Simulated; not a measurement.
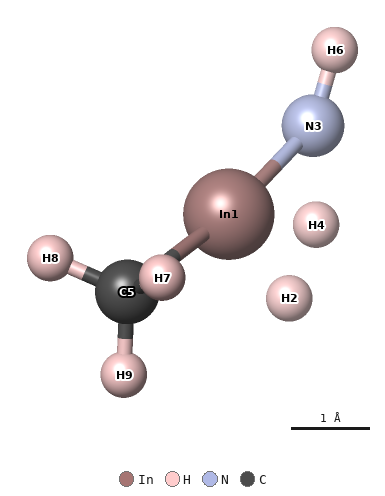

Fig. 1: The structure as given in the input (ball-and-stick view, seen at a tilt; atoms are numbered from 1 in the order of the input). Sticks mark near contacts. Bond lengths as drawn: C–H 1.09 Å, C–In 2.31 Å, H–N 1.02 Å and In–N 1.98 Å.

**Run report: CH$_{6}$InN, geometry relaxation**

- system: CH$_{6}$InN
- method: RKS PBE0-D4/def2-SVP

The input holds or restrains some coordinates. Forces given for the steps count only the free coordinates. Figures and captions count atoms from 1; the log counts them from 0 in places.

### Log
```
Functional definition: PBE0
  name "PBE0"
  cite "Adamo & Barone, J. Chem. Phys. 110, 6158 (1999) doi:10.1063/1.478522"
  cite "Perdew, Burke & Ernzerhof, Phys. Rev. Lett. 77, 3865 (1996) doi:10.1103/PhysRevLett.77.3865"
  parent pbe
  parameter a = 0.25
  parameter kappa = 0.804
  parameter beta = 0.06672455060314922
  exchange = (1 - a)*pbe_x(kappa = kappa, mu = beta*pi^2/3) + a*exact_x
  correlation = pbe_c(beta = beta)
1023 factors; integrals over basis functions are off by at most 3.9e-4 eV
mean field evaluation 1: about -7776.0468 eV, gradient 7.4e1 eV
mean field evaluation 2: about -7682.8947 eV, gradient 1.5e2 eV
mean field evaluation 4: about -7789.1159 eV, gradient 1.4e1 eV
mean field evaluation 8: about -7789.7316 eV, gradient 4.2e-1 eV
mean field evaluation 16: about -7789.7501 eV, gradient 2.8e-5 eV
mean field -7789.75007974 eV, -286.2680353482 hartree, gradient 2.8e-5 eV, S^2 0.000000; 0 other end points of the search recorded, 0 dependent functions left out
the calculation of the forces begins
reference -7789.75011350 eV, -286.2680365888 hartree; 20, 20 occupied and 64, 64 virtual orbitals, 1023 factors
relax step   1: F+E_penalty+E_count = -7789.88058392 eV  Δ(F+E_penalty+E_count) = +0.000e0 eV  max|allowed force component| = 1.050e0 eV/Å  Δτ_max = 0.0000 Å  (28 SCF iters, accepted)
  distance H 1 - H 3 held at 1.015921 Å   reaction = +8.4294e-1 eV/Å
  distance In 0 - H 1 held at 2.299978 Å   reaction = -1.7390e-1 eV/Å
  distance N 2 - H 3 held at 1.487006 Å   reaction = +1.2014e0 eV/Å
these checks for a lower state are left out or cut short: starts, cluster_reference, orbital_swaps, neighbouring_geometries, increment
1023 factors; integrals over basis functions are off by at most 3.9e-4 eV
mean field -7789.87643957 eV, -286.2726789862 hartree, gradient 1.2e-5 eV, S^2 0.000000; 0 other end points of the search recorded, 0 dependent functions left out
the calculation of the forces begins
reference -7789.87647313 eV, -286.2726802196 hartree; 20, 20 occupied and 64, 64 virtual orbitals, 1023 factors
relax step   2: F+E_penalty+E_count = -7790.00298305 eV  Δ(F+E_penalty+E_count) = -1.224e-1 eV  max|allowed force component| = 8.552e-1 eV/Å  Δτ_max = 0.1958 Å  (31 SCF iters, accepted)
  distance H 1 - H 3 held at 1.015921 Å   reaction = +8.0062e-1 eV/Å
  distance In 0 - H 1 held at 2.299978 Å   reaction = +4.0421e-1 eV/Å
  distance N 2 - H 3 held at 1.487006 Å   reaction = +6.9105e-1 eV/Å
these checks for a lower state are left out or cut short: starts, cluster_reference, orbital_swaps, neighbouring_geometries, increment
1023 factors; integrals over basis functions are off by at most 3.9e-4 eV
mean field evaluation 32: about -7789.9375 eV, gradient 1.2e-5 eV
mean field -7789.93747527 eV, -286.2749220071 hartree, gradient 1.2e-5 eV, S^2 0.000000; 0 other end points of the search recorded, 0 dependent functions left out
the calculation of the forces begins
reference -7789.93750869 eV, -286.2749232349 hartree; 20, 20 occupied and 64, 64 virtual orbitals, 1023 factors
relax step   3: F+E_penalty+E_count = -7790.06762850 eV  Δ(F+E_penalty+E_count) = -6.465e-2 eV  max|allowed force component| = 1.167e-1 eV/Å  Δτ_max = 0.0736 Å  (30 SCF iters, accepted)
  distance H 1 - H 3 held at 1.015921 Å   reaction = +8.7460e-1 eV/Å
  distance In 0 - H 1 held at 2.299978 Å   reaction = +9.1090e-2 eV/Å
  distance N 2 - H 3 held at 1.487006 Å   reaction = +5.4904e-1 eV/Å
these checks for a lower state are left out or cut short: starts, cluster_reference, orbital_swaps, neighbouring_geometries, increment
1023 factors; integrals over basis functions are off by at most 4.0e-4 eV
mean field -7789.93759617 eV, -286.2749264500 hartree, gradient 8.1e-6 eV, S^2 0.000000; 0 other end points of the search recorded, 0 dependent functions left out
the calculation of the forces begins
reference -7789.93762947 eV, -286.2749276736 hartree; 20, 20 occupied and 64, 64 virtual orbitals, 1023 factors
relax step   4: F+E_penalty+E_count = -7790.06508762 eV  Δ(F+E_penalty+E_count) = +2.541e-3 eV  max|allowed force component| = 7.376e-1 eV/Å  Δτ_max = 0.0846 Å  (30 SCF iters, rejected (line search))
  distance H 1 - H 3 held at 1.015921 Å   reaction = +1.1606e0 eV/Å
  distance In 0 - H 1 held at 2.299978 Å   reaction = -6.7437e-3 eV/Å
  distance N 2 - H 3 held at 1.487006 Å   reaction = +8.0874e-1 eV/Å
these checks for a lower state are left out or cut short: starts, cluster_reference, orbital_swaps, neighbouring_geometries, increment
1023 factors; integrals over basis functions are off by at most 3.9e-4 eV
mean field -7789.94601062 eV, -286.2752356752 hartree, gradient 8.6e-6 eV, S^2 0.000000; 0 other end points of the search recorded, 0 dependent functions left out
the calculation of the forces begins
reference -7789.94604403 eV, -286.2752369031 hartree; 20, 20 occupied and 64, 64 virtual orbitals, 1023 factors
relax step   5: F+E_penalty+E_count = -7790.07462807 eV  Δ(F+E_penalty+E_count) = -7.000e-3 eV  max|allowed force component| = 3.675e-2 eV/Å  Δτ_max = 0.0400 Å  (30 SCF iters, accepted)
  distance H 1 - H 3 held at 1.015921 Å   reaction = +9.6389e-1 eV/Å
  distance In 0 - H 1 held at 2.299978 Å   reaction = +4.5476e-2 eV/Å
  distance N 2 - H 3 held at 1.487006 Å   reaction = +4.1945e-1 eV/Å
these checks for a lower state are left out or cut short: starts, cluster_reference, orbital_swaps, neighbouring_geometries, increment
1023 factors; integrals over basis functions are off by at most 4.0e-4 eV
mean field -7789.94731025 eV, -286.2752834357 hartree, gradient 8.8e-6 eV, S^2 0.000000; 0 other end points of the search recorded, 0 dependent functions left out
the calculation of the forces begins
reference -7789.94734355 eV, -286.2752846594 hartree; 20, 20 occupied and 64, 64 virtual orbitals, 1023 factors
relax step   6: F+E_penalty+E_count = -7790.07567339 eV  Δ(F+E_penalty+E_count) = -1.045e-3 eV  max|allowed force component| = 4.080e-2 eV/Å  Δτ_max = 0.0468 Å  (31 SCF iters, accepted)
  distance H 1 - H 3 held at 1.015921 Å   reaction = +9.8537e-1 eV/Å
  distance In 0 - H 1 held at 2.299978 Å   reaction = +4.3168e-2 eV/Å
  distance N 2 - H 3 held at 1.487006 Å   reaction = +3.4803e-1 eV/Å
these checks for a lower state are left out or cut short: starts, cluster_reference, orbital_swaps, neighbouring_geometries, increment
1023 factors; integrals over basis functions are off by at most 3.9e-4 eV
mean field -7789.94745568 eV, -286.2752887801 hartree, gradient 8.9e-6 eV, S^2 0.000000; 0 other end points of the search recorded, 0 dependent functions left out
the calculation of the forces begins
reference -7789.94748896 eV, -286.2752900031 hartree; 20, 20 occupied and 64, 64 virtual orbitals, 1023 factors
relax step   7: F+E_penalty+E_count = -7790.07616106 eV  Δ(F+E_penalty+E_count) = -4.877e-4 eV  max|allowed force component| = 1.163e-2 eV/Å  Δτ_max = 0.0164 Å  (31 SCF iters, accepted)
  distance H 1 - H 3 held at 1.015921 Å   reaction = +9.8079e-1 eV/Å
  distance In 0 - H 1 held at 2.299978 Å   reaction = +5.8732e-2 eV/Å
  distance N 2 - H 3 held at 1.487006 Å   reaction = +3.7764e-1 eV/Å
1023 factors; integrals over basis functions are off by at most 3.9e-4 eV
mean field evaluation 64: about -7701.5053 eV, gradient 1.5e2 eV
```

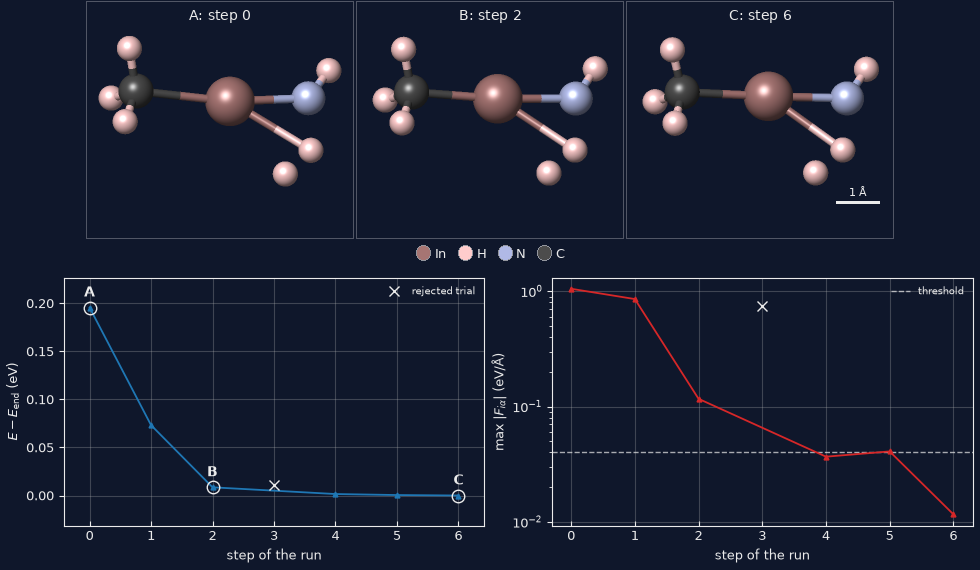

Fig. 2: Frames of the restrained relaxation (ball-and-stick view, seen at a tilt) above the curves, on which the letters mark them (the first geometry is step 0 here and step 1 in the log).

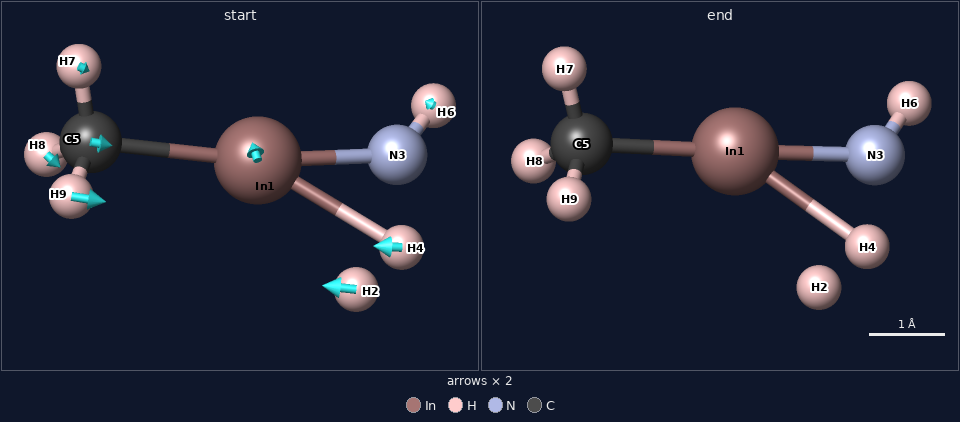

Fig. 3: Before (left) and after (right) the restrained relaxation, at one scale (ball-and-stick view, seen at a tilt). The teal arrows give the displacements, magnified 2 times. After 6 geometry steps the energy has fallen by 0.196 eV. The largest force component goes from 1.1 to 0.012 eV/Å. The line search rejected the trial step at point 3 (counted from 0) and went back. H9 moves most after the best rigid fit: 0.24 Å. By element the largest moves are H 0.24 Å, C 0.15 Å, In 0.14 Å, N 0.04 Å. Distances before and after: In1–C5 2.311 → 2.133 Å, In1–H4 2.255 → 2.199 Å, In1–N3 1.976 → 1.952 Å, C5–H7 1.089 → 1.099 Å. Among the angles that change: H4–In1–C5 149.6° → 140.0°, N3–In1–C5 169.9° → 178.6°, In1–N3–H6 132.2° → 125.5°. (Atoms are counted from 1 in the order of the input.)

```
mean field -7789.94745568 eV, -286.2752887801 hartree, gradient 8.9e-6 eV, S^2 0.000000; 1 other end points of the search recorded, 0 dependent functions left out
the calculation of the forces begins
reference -7789.94748896 eV, -286.2752900031 hartree; 20, 20 occupied and 64, 64 virtual orbitals, 1023 factors
Total energy: -7790.07619434 eV, -286.2800198388 hartree
Atom 0 at    -0.137960     0.363425    -0.104200 Å, force    -0.038033    -0.038598    -0.040260 eV/Å
Atom 1 at    -1.171990    -1.310334    -1.295506 Å, force    -0.346506     0.899496    -0.260841 eV/Å
Atom 2 at    -1.456690     1.049163    -1.368828 Å, force    -0.016748    -0.374709    -0.047534 eV/Å
Atom 3 at    -1.552116    -0.417327    -1.595734 Å, force     0.396697    -0.490118     0.346347 eV/Å
Atom 4 at     1.314686    -0.335652     1.292684 Å, force     0.000395     0.009803    -0.005328 eV/Å
Atom 5 at    -1.684607     2.037958    -1.512254 Å, force     0.002374    -0.001019     0.002118 eV/Å
Atom 6 at     2.250102     0.228193     1.173628 Å, force     0.005366     0.001356     0.003262 eV/Å
Atom 7 at     0.937510    -0.215215     2.317310 Å, force    -0.002297     0.001322     0.006665 eV/Å
Atom 8 at     1.500963    -1.400209     1.092899 Å, force    -0.001249    -0.007533    -0.004429 eV/Å
Dipole moment:     0.562490     0.194127     0.583225 e Å
```

### Trajectory as extended XYZ (Å, eV, eV/Å), 7 frames, from step=1 to step=7
```
9
Properties=species:S:1:pos:R:3:forces:R:3 step=1 energy=-7789.88058
In   -0.1783    0.2357   -0.1595    0.6076  -0.2425   0.5891
H    -1.3100   -1.2718   -1.4773   -0.1129   0.6382  -0.0174
N    -1.4858    1.0715   -1.3830   -0.0991  -1.3152  -0.2454
H    -1.6780   -0.3605   -1.7346    0.5335   0.2409   0.5340
C     1.4207   -0.3631    1.3974   -1.0503   0.3947  -1.0279
H    -1.7515    2.0408   -1.5412    0.0920   0.3737   0.1405
H     2.3172    0.2299    1.2201    0.2155   0.1986  -0.1448
H     1.0275   -0.1598    2.3918   -0.2136   0.0799   0.2729
H     1.6381   -1.4227    1.2863    0.0272  -0.3682  -0.1011
9
Properties=species:S:1:pos:R:3:forces:R:3 step=2 energy=-7790.00298
In   -0.1091    0.2489   -0.0924   -0.9968   0.5787  -0.9176
H    -1.2026   -1.3248   -1.3642   -0.1399   0.8902  -0.0874
N    -1.4103    1.0575   -1.3162   -0.0111  -0.8579  -0.1054
H    -1.5338   -0.3956   -1.6068    0.1845  -0.1960   0.2148
C     1.3059   -0.3435    1.2858    0.3815  -0.1686   0.3628
H    -1.6672    2.0418   -1.4426    0.1439  -0.0368   0.1178
H     2.2003    0.2595    1.0897    0.1771  -0.0758   0.1693
H     0.8999   -0.1323    2.2817    0.1514  -0.0622   0.1570
H     1.5168   -1.4116    1.1651    0.1095  -0.0715   0.0888
9
Properties=species:S:1:pos:R:3:forces:R:3 step=3 energy=-7790.06763
In   -0.1411    0.2947   -0.1022   -0.1321   0.0394  -0.1510
H    -1.2028   -1.3055   -1.3678   -0.3123   0.7873  -0.1384
N    -1.4526    1.0474   -1.3358   -0.1491  -0.4930  -0.2264
H    -1.5874   -0.4033   -1.6330    0.4799  -0.2459   0.3632
C     1.3238   -0.3401    1.3031    0.0190   0.0461   0.0473
H    -1.6626    2.0391   -1.4920    0.0468  -0.0279   0.0881
H     2.2411    0.2454    1.1493    0.0197  -0.0272   0.0139
H     0.9456   -0.1710    2.3207    0.0171  -0.0258   0.0110
H     1.5360   -1.4067    1.1577    0.0109  -0.0530  -0.0077
9
Properties=species:S:1:pos:R:3:forces:R:3 step=4 energy=-7790.06509 accepted=F
In   -0.1459    0.3448   -0.1102   -0.0271   0.0753   0.0124
H    -1.1730   -1.3169   -1.3241   -0.3229   0.9399  -0.2233
N    -1.4632    1.0493   -1.3693    0.2342  -1.1633   0.1162
H    -1.5477   -0.4161   -1.6073    0.3359  -0.5062   0.2791
C     1.3123   -0.3204    1.2986    0.0134  -0.1467  -0.0481
H    -1.6728    2.0287   -1.4804   -0.2075   0.7376  -0.1354
H     2.2614    0.2164    1.1609   -0.0383   0.0355  -0.0039
H     0.9541   -0.1959    2.3300   -0.0243   0.0478  -0.0318
H     1.4747   -1.3900    1.1018    0.0365  -0.0198   0.0347
9
Properties=species:S:1:pos:R:3:forces:R:3 step=5 energy=-7790.07463
In   -0.1418    0.3337   -0.1114    0.0074  -0.0504   0.0126
H    -1.1880   -1.3114   -1.3316   -0.2927   0.8945  -0.2573
N    -1.4541    1.0499   -1.3650   -0.0463  -0.4143  -0.0829
H    -1.5550   -0.4107   -1.6250    0.3552  -0.4502   0.3733
C     1.3184   -0.3381    1.2975    0.0008   0.0176  -0.0074
H    -1.6888    2.0407   -1.4796    0.0129   0.0054  -0.0097
H     2.2520    0.2246    1.1545   -0.0112  -0.0066   0.0045
H     0.9460   -0.1797    2.3192   -0.0005   0.0014  -0.0052
H     1.5113   -1.4089    1.1414   -0.0257   0.0027  -0.0280
9
Properties=species:S:1:pos:R:3:forces:R:3 step=6 energy=-7790.07567
In   -0.1475    0.3568   -0.1011    0.0045  -0.0351  -0.0072
H    -1.1723   -1.3131   -1.3056   -0.3583   0.9157  -0.2474
N    -1.4688    1.0470   -1.3601    0.0047  -0.3385  -0.0469
H    -1.5512   -0.4180   -1.6011    0.3908  -0.5150   0.3238
C     1.3138   -0.3330    1.2933    0.0153  -0.0408   0.0120
H    -1.6685    2.0411   -1.5117   -0.0247  -0.0237  -0.0065
H     2.2500    0.2299    1.1684   -0.0248  -0.0035  -0.0016
H     0.9432   -0.2111    2.3212    0.0023   0.0033  -0.0303
H     1.5012   -1.3996    1.0967   -0.0099   0.0378   0.0040
9
Properties=species:S:1:pos:R:3:forces:R:3 step=7 energy=-7790.07616
In   -0.1380    0.3634   -0.1042   -0.0380  -0.0386  -0.0403
H    -1.1720   -1.3103   -1.2955   -0.3465   0.8995  -0.2608
N    -1.4567    1.0492   -1.3688   -0.0167  -0.3747  -0.0475
H    -1.5521   -0.4173   -1.5957    0.3967  -0.4901   0.3463
C     1.3147   -0.3357    1.2927    0.0004   0.0098  -0.0053
H    -1.6846    2.0380   -1.5123    0.0024  -0.0010   0.0021
H     2.2501    0.2282    1.1736    0.0054   0.0014   0.0033
H     0.9375   -0.2152    2.3173   -0.0023   0.0013   0.0067
H     1.5010   -1.4002    1.0929   -0.0012  -0.0075  -0.0044
```

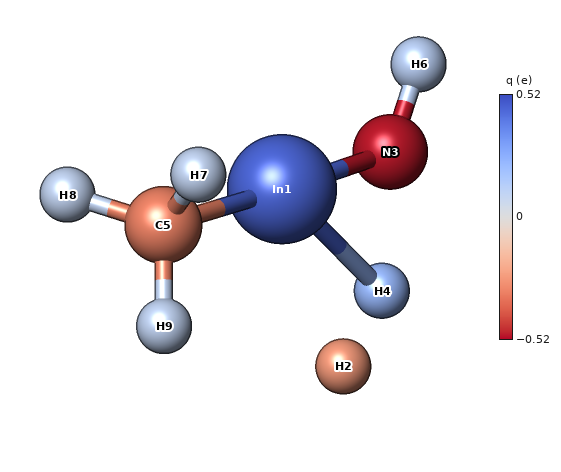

Fig. 4: Mulliken charges, as the colour of each atom (ball-and-stick view, seen at a tilt; atoms are numbered from 1 in the order of the input). By element: In +0.45, H −0.25 to +0.22, N −0.50 and C −0.31 e.

The run was set up as follows.

### Input
```yaml
crystal:
  periodic: [false, false, false]
  atoms:
    - {symbol: In, position_ang: [-0.178300, 0.235700, -0.159500]}
    - {symbol: H, position_ang: [-1.310000, -1.271800, -1.477300]}
    - {symbol: N, position_ang: [-1.485800, 1.071500, -1.383000]}
    - {symbol: H, position_ang: [-1.678000, -0.360500, -1.734600]}
    - {symbol: C, position_ang: [1.420700, -0.363100, 1.397400]}
    - {symbol: H, position_ang: [-1.751500, 2.040800, -1.541200]}
    - {symbol: H, position_ang: [2.317200, 0.229900, 1.220100]}
    - {symbol: H, position_ang: [1.027500, -0.159800, 2.391800]}
    - {symbol: H, position_ang: [1.638100, -1.422700, 1.286300]}
basis:
  gaussian: {orbitals: def2-SVP}
hamiltonian: {xc: pbe0, dispersion: d4}
relax: {f_tol: 0.04, max_steps: 150, escape_saddle: false, constraints: [{distance: [1, 3]}, {distance: [0, 1]}, {distance: [2, 3]}]}
```

Launched with:
```bash
dft run in.yaml --threads 4 --pin off --events-out ev --progress --plain --max-ram 9574MiB
```

### Key numbers

```json
{"quantity": "outcome", "value": "converged under the restraints of the input"}
{"quantity": "total energy", "value": "−7790.0762 eV"}
{"quantity": "mean-field energy", "value": "−7789.9475 eV"}
{"quantity": "dispersion energy", "value": "−0.1287 eV"}
{"quantity": "SCF solution under orbital rotations", "value": "stable"}
{"quantity": "largest force (length of the vector) at the end, held atoms and coordinates included", "value": "0.999 eV/Å"}
{"quantity": "dipole moment", "value": "4.00 D"}
{"quantity": "hardware", "value": "4 threads of Arm Neoverse V1, 23 GiB of memory available, shared host"}
{"quantity": "wall time", "value": "10 s (CPU time 33 s)"}
{"quantity": "peak memory", "value": "0.18 GiB"}
```
